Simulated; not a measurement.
# InAs: vibrational heat capacity

InAs, cubic, space group F4̄3m (No. 216), with a = 6.026 Å. The phonons behind the curve were computed with LDA by density-functional perturbation theory on 4 × 4 × 4 wavevectors (a plane-wave cutoff of 420 eV and 12 × 12 × 12 k-points), at the computed lattice constants.

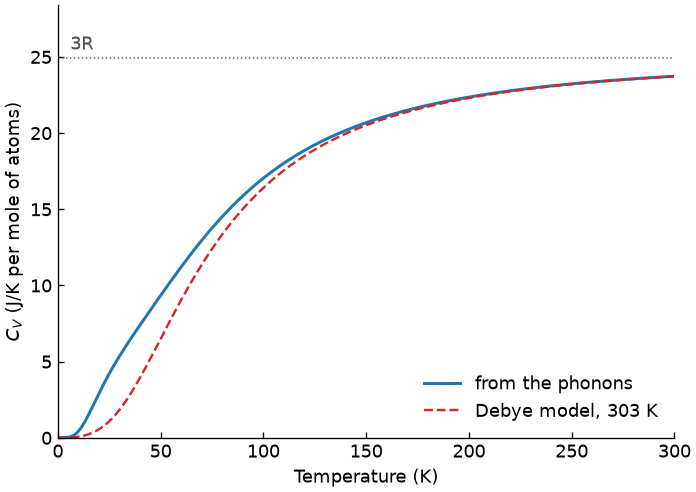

At 300 K the heat capacity is 23.7 J/K per mole of atoms, 95 % of the classical 3R = 24.9. Half of 3R is reached at 67 K and 90 % at 204 K. The highest phonon frequency is 228 cm⁻¹, which corresponds to 328 K: far below that temperature the stiffest modes are hardly excited. The dashed line is a Debye model with 303 K, taken from the second moment of the spectrum. It departs most near 34 K, where it is 3.6 J/K lower than the sum over the computed modes. The calculation is harmonic and at constant volume, so a measured heat capacity at constant pressure lies somewhat higher at high temperature.

Run time: 4.7 min on 4 threads of Arm Neoverse V2, shared host (DFPT phonons, LDA, InAs, 2 atoms, k-mesh 12×12×12, cutoff 420 eV, q-mesh 4×4×4).
